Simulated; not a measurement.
# Real and imaginary parts of ε for TlCl

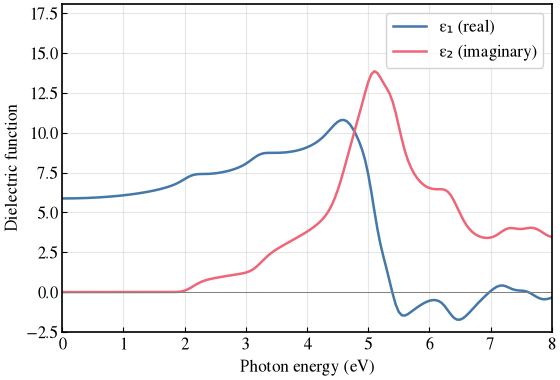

TlCl, cubic, space group Pm3̄m (No. 221), with a = 3.834 Å. The program computed the response with PBE, for independent particles, on a mesh of 8 × 8 × 8 k-points, with Gaussian lines of 0.25 eV full width.

The curve of ε₁ starts from ε∞ = 5.88, which gives a refractive index of 2.42 for light well below the gap. ε₂ is largest at 5.1 eV, where it reaches 13.9. ε₁ first turns negative at 5.4 eV. The smallest vertical gap on the mesh is 2.07 eV.

Weak waves in the curves can still stem from the k-mesh. The attraction between electron and hole is left out; it would move strength to lower energies. Local fields are left out too. Two errors of the gap work against each other: PBE as a rule makes it too small, and leaving out spin–orbit coupling, which is sizeable for Tl, as a rule makes it too large.

The run (SCF and optical response, PBE, TlCl, 2 atoms, k-mesh 6×6×6, cutoff 420 eV, dense mesh 8×8×8) took 4.5 s on 4 threads of Intel Xeon Platinum 8488C (Sapphire Rapids), shared host.
